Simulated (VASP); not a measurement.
# CdS: electron bands

CdS, cubic, space group Fm3̄m (No. 225); a = 5.506 Å. These bands were taken from an HSE06 calculation with spin–orbit coupling by VASP (a plane-wave cutoff of 350 eV and 5 × 5 × 5 k-points). Dots are the computed points. Zero is the top of the valence band.

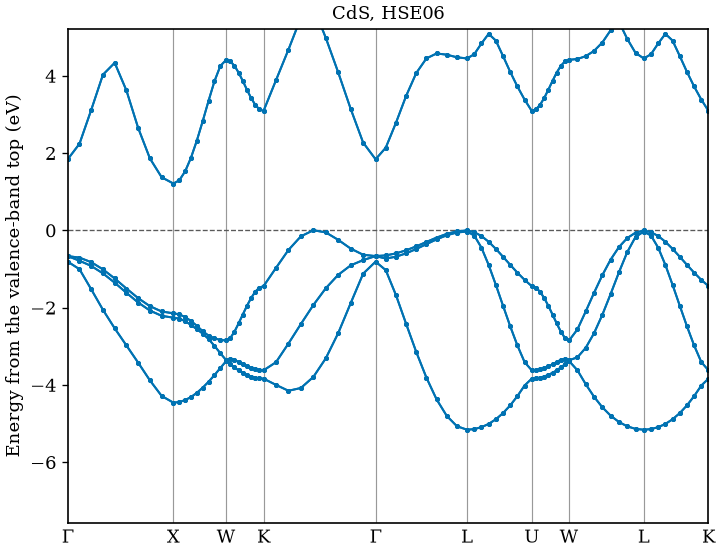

## Questions

1. Where on the path does the valence band peak?
2. Where is the bottom of the conduction band?
3. Is the gap on this path direct, and how large is it?

## Answers

1. Between K and Γ (about 44 % of the way from K). Another maximum, at L, lies only 5 meV lower.
2. At X.
3. Indirect, 1.21 eV; the smallest vertical gap is 2.51 eV.

CdS normally takes another structure (P6₃mc).

Cost of the run (VASP, SCF and bands, HSE06, spin-orbit, CdS, 2 atoms, k-mesh 5×5×5, cutoff 350 eV): 24 min of wall time on 4 MPI ranks of Intel Xeon 6975P-C (Granite Rapids), shared host.
